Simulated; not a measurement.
# SnS₂ seen along its three axes

Berndtite-2T (SnS₂) (space group P3̄m1, No. 164), a = 3.670 Å and c = 5.807 Å. This is the relaxed structure, by PBE with D3(BJ) dispersion.

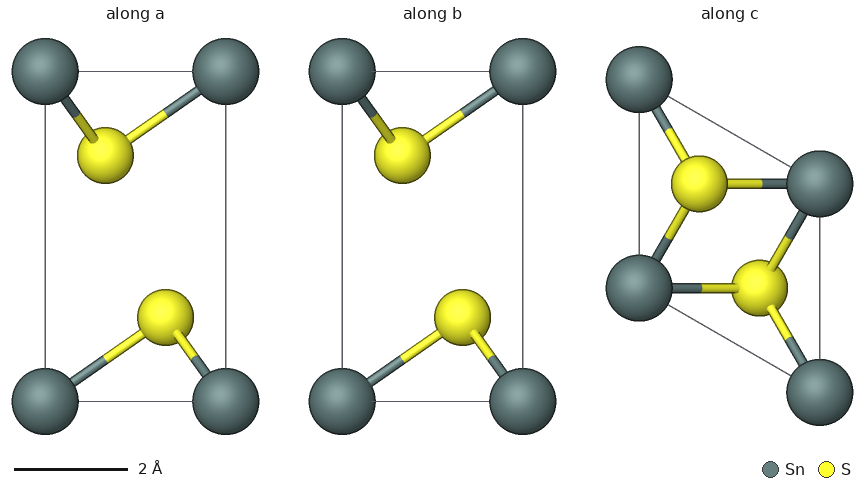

Down c the outline of the cell is a rhombus with angles of 60° and 120°, 3.67 Å on a side. The other two views show the cell's height c = 5.81 Å.

Atoms that lie behind one another merge in such a view: the 10 balls drawn show at 6 places down a, 6 places down b and 6 places down c.

The run (cell relaxation, PBE+D3(BJ), SnS2, 3 atoms, k-mesh 9×9×6, cutoff 420 eV) took 4.9 s on 4 threads of Arm Neoverse V2, shared host.
